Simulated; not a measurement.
**Cl₂GaHSe: a spread of methods and bases**

Aim: run Cl₂GaHSe under a spread of inputs, and see what each costs and gives.

Computed with an electronic-structure code, Gaussian basis. Level: the settings change from run to run.

## (1) The relaxed structure

The geometry comes from an earlier relaxation with PBE0-D4 in a triple-zeta def2 set; it is a stationary point.

SMILES `[Cl][Ga]([Cl])[SeH]`, 5 atoms, charge 0, spin multiplicity 1.

Atoms are counted from 1 here; the program's logs count them from 0.

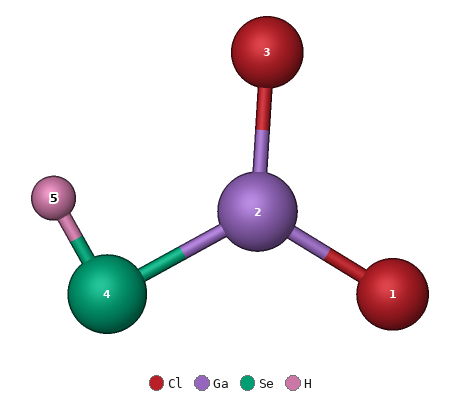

The structure; chlorine red, gallium purple, selenium teal, hydrogen pink; atoms are numbered from 1 in the order of the file.

## (2) wPBEh/def2-SVPD

Set apart from the defaults: multiplicity 3, coordinates scaled by 1.25, finite nuclei, relativity set to none, high accuracy.

File in.yaml:

```yaml
crystal:
  periodic: [false, false, false]
  atoms:
    - {symbol: Cl, position_ang: [1.956454, -1.020369, 2.443829]}
    - {symbol: Ga, position_ang: [0.338488, -0.480644, 0.407632]}
    - {symbol: Cl, position_ang: [-0.741599, -2.531006, -0.896305]}
    - {symbol: Se, position_ang: [-0.194267, 2.246570, -0.322757]}
    - {symbol: H, position_ang: [-1.296826, 1.693323, -1.684150]}
basis:
  gaussian: {orbitals: def2-SVPD, nuclear_model: gaussian}
magnetization: {spin_polarized: true, initial_magnetization: 2}
hamiltonian: {xc: {name: wPBEh}, pseudopotentials: {relativity: none}}
accuracy: high
```

Launch:

```sh
$ dft run in.yaml --threads 4 --pin off --events-out ev --progress --plain --max-ram 10444MiB
```

The log of the run:

```text
Functional definition: wPBEh
  name "wPBEh"
  cite "Heyd, Scuseria & Ernzerhof, J. Chem. Phys. 118, 8207 (2003) doi:10.1063/1.1564060"
  cite "Krukau, Vydrov, Izmaylov & Scuseria, J. Chem. Phys. 125, 224106 (2006) doi:10.1063/1.2404663"
  cite "Heyd & Scuseria, J. Chem. Phys. 120, 7274 (2004) doi:10.1063/1.1668634"
  cite "Ernzerhof & Perdew, J. Chem. Phys. 109, 3313 (1998) doi:10.1063/1.476928"
  cite "Perdew, Burke & Ernzerhof, Phys. Rev. Lett. 77, 3865 (1996) doi:10.1103/PhysRevLett.77.3865"
  parent pbe
  parameter a = 0.25
  parameter omega = 0.11/bohr
  exchange = wpbe_x - a*pbe_x_sr(omega) + a*exact_x_sr(omega)
  correlation = pbe_c
2592 factors; integrals over basis functions are off by at most 5.5e-9 eV
187 factors; integrals over basis functions are off by at most 1.4e-9 eV
mean field evaluation 1: about -142739.7762 eV, gradient 2.4e1 eV
mean field evaluation 2: about -142624.2597 eV, gradient 1.1e2 eV
mean field evaluation 4: about -142735.7413 eV, gradient 2.7e1 eV
mean field evaluation 8: about -142743.5267 eV, gradient 1.7e0 eV
mean field evaluation 16: about -142743.6024 eV, gradient 7.5e-3 eV
mean field evaluation 32: about -142743.6024 eV, gradient 1.9e-6 eV
mean field evaluation 64: about -142742.4603 eV, gradient 9.4e0 eV
mean field evaluation 96: about -142743.0549 eV, gradient 9.9e-2 eV
mean field -142743.60239862 eV, -5245.7306330604 hartree, gradient 5.4e-8 eV, S^2 2.014562; 10 other end points of the search recorded, 0 dependent functions left out
reference -142743.60240320 eV, -5245.7306332289 hartree; 51, 49 occupied and 90, 92 virtual orbitals, 2592 factors
Total energy: -142743.60240320 eV, -5245.7306332289 hartree
```

It took 32 s on 4 threads of Arm Neoverse V2, shared host; peak memory 1.3 GiB.

⟨S²⟩ 2.015.

## (3) r2SCAN/def2-TZVP

Options: charge +1, multiplicity 2, coordinates scaled by 1.05, high accuracy, the search for lower states set to off.

File in.yaml:

```yaml
crystal:
  periodic: [false, false, false]
  atoms:
    - {symbol: Cl, position_ang: [1.643421, -0.857110, 2.052817]}
    - {symbol: Ga, position_ang: [0.284330, -0.403741, 0.342411]}
    - {symbol: Cl, position_ang: [-0.622943, -2.126045, -0.752896]}
    - {symbol: Se, position_ang: [-0.163184, 1.887119, -0.271116]}
    - {symbol: H, position_ang: [-1.089334, 1.422392, -1.414686]}
basis:
  gaussian: {orbitals: def2-TZVP}
total_charge: 1
magnetization: {spin_polarized: true, initial_magnetization: 1}
hamiltonian: {xc: {name: r2SCAN}}
accuracy: high
scf: {lower_state_search: off}
```

Launched as before.

The log of the run:

```text
Functional definition: r2SCAN
  name "r2SCAN"
  cite "Furness, Kaplan, Ning, Perdew & Sun, J. Phys. Chem. Lett. 11, 8208 (2020) doi:10.1021/acs.jpclett.0c02405"
  cite "Furness, Kaplan, Ning, Perdew & Sun, J. Phys. Chem. Lett. 11, 9248 (2020) doi:10.1021/acs.jpclett.0c03077"
  parent r2scan
  parameter k0 = 0.174
  parameter k1 = 0.065
  parameter a1 = 4.9479
  exchange = r2scan_x(k0 = k0, k1 = k1, a1 = a1)
  correlation = r2scan_c
these checks for a lower state are left out or cut short: stability, starts, cluster_reference, orbital_swaps, neighbouring_geometries, increment
2685 factors; integrals over basis functions are off by at most 2.6e-8 eV
mean field evaluation 1: about -142777.1883 eV, gradient 3.2e1 eV
mean field evaluation 2: about -142711.5617 eV, gradient 9.9e1 eV
mean field evaluation 4: about -142776.9753 eV, gradient 2.3e1 eV
mean field evaluation 8: about -142781.9378 eV, gradient 2.1e0 eV
mean field evaluation 16: about -142781.9646 eV, gradient 5.6e-3 eV
mean field evaluation 32: about -142781.9646 eV, gradient 1.7e-7 eV
mean field -142781.96464910 eV, -5247.1404197626 hartree, gradient 8.8e-8 eV, S^2 0.756377; 0 other end points of the search recorded, 0 dependent functions left out
reference -142781.96465211 eV, -5247.1404198734 hartree; 50, 49 occupied and 126, 127 virtual orbitals, 2685 factors
Total energy: -142781.96465211 eV, -5247.1404198734 hartree
Checks for a lower state left out: stability, starts, cluster_reference, orbital_swaps, neighbouring_geometries, increment
```

Wall time 15 s (4 threads of Arm Neoverse V2, shared host); peak memory 0.51 GiB.

⟨S²⟩ 0.756.

## (4) wB97/ANO-RCC-VTZP

Options: atoms shaken by 0.03 Å.

File in.yaml:

```yaml
crystal:
  periodic: [false, false, false]
  atoms:
    - {symbol: Cl, position_ang: [1.562873, -0.862289, 1.968671]}
    - {symbol: Ga, position_ang: [0.250366, -0.368166, 0.348788]}
    - {symbol: Cl, position_ang: [-0.583889, -2.071996, -0.714841]}
    - {symbol: Se, position_ang: [-0.167169, 1.802833, -0.219674]}
    - {symbol: H, position_ang: [-1.015916, 1.368869, -1.347714]}
basis:
  gaussian: {orbitals: ANO-RCC-VTZP}
hamiltonian: {xc: {name: wB97}}
output: {forces: true}
```

Same command.

The log of the run:

```text
Functional definition: wB97
  name "wB97"
  cite "Chai & Head-Gordon, J. Chem. Phys. 128, 084106 (2008) doi:10.1063/1.2834918"
  cite "Becke, J. Chem. Phys. 107, 8554 (1997) doi:10.1063/1.475007"
  parameter omega = 0.4/bohr
  parameter cx1 = 1.13116
  parameter cx2 = -2.74915
  parameter cx3 = 12.0900
  parameter cx4 = -5.71642
  parameter css1 = -2.55352
  parameter css2 = 11.8926
  parameter css3 = -26.9452
  parameter css4 = 17.0927
  parameter cos1 = 3.99051
  parameter cos2 = -17.0066
  parameter cos3 = 1.07292
  parameter cos4 = 8.88211
  # The coefficients of nought are those of the uniform gas.
  exchange = spin_sum(e_x_unif_sr(omega)*poly(b97_u_x, 1, cx1, cx2, cx3, cx4)) + exact_x_lr(omega)
  correlation = spin_sum(e_c_pw_same_spin*poly(b97_u_same, 1, css1, css2, css3, css4))
      + integral(e_c_pw_opposite_spin*poly(b97_u_opposite, 1, cos1, cos2, cos3, cos4))
1575 factors; their error is unknown
368 factors; integrals over basis functions are off by at most 1.7e-4 eV
mean field evaluation 1: about -144170.1156 eV, gradient 2.9e1 eV
mean field evaluation 2: about -144170.6048 eV, gradient 3.8e1 eV
mean field evaluation 4: about -144171.9656 eV, gradient 1.1e0 eV
mean field evaluation 8: about -144171.9313 eV, gradient 1.1e-1 eV
mean field evaluation 16: about -144171.9314 eV, gradient 3.7e-5 eV
mean field -144171.93138709 eV, -5298.2207552306 hartree, gradient 3.7e-5 eV, S^2 0.000000; 0 other end points of the search recorded, 0 dependent functions left out
the calculation of the forces begins
reference -144171.93137094 eV, -5298.2207546370 hartree; 50, 50 occupied and 118, 118 virtual orbitals, 1575 factors
Total energy: -144171.93137094 eV, -5298.2207546370 hartree
Relativity: scalar
Atom 0 at     1.562873    -0.862289     1.968671 Å, force    -0.400999     0.175385    -0.461637 eV/Å
Atom 1 at     0.250366    -0.368166     0.348788 Å, force     0.016083    -0.765027    -0.082165 eV/Å
Atom 2 at    -0.583889    -2.071996    -0.714841 Å, force     0.359477     0.838850     0.479949 eV/Å
Atom 3 at    -0.167169     1.802833    -0.219674 Å, force    -0.191711    -0.352637    -0.240567 eV/Å
Atom 4 at    -1.015916     1.368869    -1.347714 Å, force     0.217149     0.103429     0.304420 eV/Å
Dipole moment:    -0.145322     0.403691    -0.172685 e Å
```

Wall time 13 s (4 threads of Arm Neoverse V2, shared host); peak memory 0.59 GiB.

Largest force 1.031 eV/Å, dipole 2.22 D.

## (5) revPBE0/aug-cc-pVDZ

Set apart from the defaults: coordinates scaled by 0.96, D3(BJ) with three-body dispersion, relativity set to none.

File in.yaml:

```yaml
crystal:
  periodic: [false, false, false]
  atoms:
    - {symbol: Cl, position_ang: [1.502556, -0.783644, 1.876861]}
    - {symbol: Ga, position_ang: [0.259959, -0.369134, 0.313062]}
    - {symbol: Cl, position_ang: [-0.569548, -1.943813, -0.688362]}
    - {symbol: Se, position_ang: [-0.149197, 1.725366, -0.247877]}
    - {symbol: H, position_ang: [-0.995962, 1.300472, -1.293427]}
basis:
  gaussian: {orbitals: aug-cc-pVDZ}
hamiltonian: {xc: {name: revPBE0}, dispersion: d3bjatm, pseudopotentials: {relativity: none}}
output: {forces: true}
```

Launched as before.

The log of the run:

```text
Functional definition: revPBE0
  name "revPBE0"
  cite "Zhang & Yang, Phys. Rev. Lett. 80, 890 (1998) doi:10.1103/PhysRevLett.80.890"
  cite "Adamo & Barone, J. Chem. Phys. 110, 6158 (1999) doi:10.1063/1.478522"
  cite "Perdew, Burke & Ernzerhof, Phys. Rev. Lett. 77, 3865 (1996) doi:10.1103/PhysRevLett.77.3865"
  parameter a = 0.25
  parameter kappa = 1.245
  parameter beta = 0.06672455060314922
  exchange = (1 - a)*pbe_x(kappa = kappa, mu = beta*pi^2/3) + a*exact_x
  correlation = pbe_c(beta = beta)
1436 factors; integrals over basis functions are off by at most 9.7e-4 eV
mean field evaluation 1: about -142778.6271 eV, gradient 2.0e1 eV
mean field evaluation 2: about -142778.8430 eV, gradient 1.9e1 eV
mean field evaluation 4: about -142779.7010 eV, gradient 5.5e-1 eV
mean field evaluation 8: about -142779.7274 eV, gradient 5.0e-2 eV
mean field evaluation 16: about -142779.7274 eV, gradient 3.1e-5 eV
mean field -142779.72737099 eV, -5247.0582013086 hartree, gradient 3.1e-5 eV, S^2 0.000000; 0 other end points of the search recorded, 0 dependent functions left out
the calculation of the forces begins
reference -142779.72743407 eV, -5247.0582036269 hartree; 50, 50 occupied and 85, 85 virtual orbitals, 1436 factors
Total energy: -142780.05876829 eV, -5247.0703799350 hartree
Atom 0 at     1.502556    -0.783644     1.876861 Å, force     1.382087    -0.447608     1.738891 eV/Å
Atom 1 at     0.259959    -0.369134     0.313062 Å, force    -0.118388     0.545586    -0.160764 eV/Å
Atom 2 at    -0.569548    -1.943813    -0.688362 Å, force    -0.919682    -1.718272    -1.110191 eV/Å
Atom 3 at    -0.149197     1.725366    -0.247877 Å, force     0.650284     2.058521     0.762335 eV/Å
Atom 4 at    -0.995962     1.300472    -1.293427 Å, force    -0.994300    -0.438226    -1.230270 eV/Å
Dipole moment:    -0.125801     0.217997    -0.161980 e Å
```

Run time: 3.7 s. Hardware: 4 threads of Arm Neoverse V2, shared host.

Largest force 2.289 eV/Å, dipole 1.44 D.

## (6) wPBEh/6-31G

Set apart from the defaults: finite nuclei.

File in.yaml:

```yaml
crystal:
  periodic: [false, false, false]
  atoms:
    - {symbol: Cl, position_ang: [1.565163, -0.816295, 1.955063]}
    - {symbol: Ga, position_ang: [0.270790, -0.384515, 0.326106]}
    - {symbol: Cl, position_ang: [-0.593279, -2.024805, -0.717044]}
    - {symbol: Se, position_ang: [-0.155413, 1.797256, -0.258205]}
    - {symbol: H, position_ang: [-1.037461, 1.354659, -1.347320]}
basis:
  gaussian: {orbitals: 6-31G, nuclear_model: gaussian}
hamiltonian: {xc: {name: wPBEh}}
output: {forces: true}
```

The command is unchanged.

The log of the run:

```text
Functional definition: wPBEh
  name "wPBEh"
  cite "Heyd, Scuseria & Ernzerhof, J. Chem. Phys. 118, 8207 (2003) doi:10.1063/1.1564060"
  cite "Krukau, Vydrov, Izmaylov & Scuseria, J. Chem. Phys. 125, 224106 (2006) doi:10.1063/1.2404663"
  cite "Heyd & Scuseria, J. Chem. Phys. 120, 7274 (2004) doi:10.1063/1.1668634"
  cite "Ernzerhof & Perdew, J. Chem. Phys. 109, 3313 (1998) doi:10.1063/1.476928"
  cite "Perdew, Burke & Ernzerhof, Phys. Rev. Lett. 77, 3865 (1996) doi:10.1103/PhysRevLett.77.3865"
  parent pbe
  parameter a = 0.25
  parameter omega = 0.11/bohr
  exchange = wpbe_x - a*pbe_x_sr(omega) + a*exact_x_sr(omega)
  correlation = pbe_c
823 factors; integrals over basis functions are off by at most 3.1e-4 eV
73 factors; integrals over basis functions are off by at most 7.9e-7 eV
mean field evaluation 1: about -142747.5857 eV, gradient 2.5e1 eV
mean field evaluation 2: about -142746.3858 eV, gradient 3.5e1 eV
mean field evaluation 4: about -142749.1840 eV, gradient 4.7e-1 eV
mean field evaluation 8: about -142749.2092 eV, gradient 4.4e-2 eV
mean field evaluation 16: about -142749.2092 eV, gradient 2.4e-5 eV
mean field -142749.20923648 eV, -5245.9366805512 hartree, gradient 2.4e-5 eV, S^2 0.000000; 0 other end points of the search recorded, 0 dependent functions left out
the calculation of the forces begins
reference -142749.20928015 eV, -5245.9366821562 hartree; 50, 50 occupied and 36, 36 virtual orbitals, 823 factors
Total energy: -142749.20928015 eV, -5245.9366821562 hartree
Atom 0 at     1.565163    -0.816295     1.955063 Å, force     0.612505    -0.220422     0.771069 eV/Å
Atom 1 at     0.270790    -0.384515     0.326106 Å, force    -0.045348     0.626688    -0.071757 eV/Å
Atom 2 at    -0.593279    -2.024805    -0.717044 Å, force    -0.430090    -0.816079    -0.518660 eV/Å
Atom 3 at    -0.155413     1.797256    -0.258205 Å, force     0.147086     0.435374     0.173928 eV/Å
Atom 4 at    -1.037461     1.354659    -1.347320 Å, force    -0.284152    -0.025560    -0.354580 eV/Å
Dipole moment:    -0.198328     0.333882    -0.255148 e Å
```

Wall time 1.8 s (4 threads of Arm Neoverse V2, shared host).

Largest force 1.058 eV/Å, dipole 2.23 D.

[end of part 1 of 2]
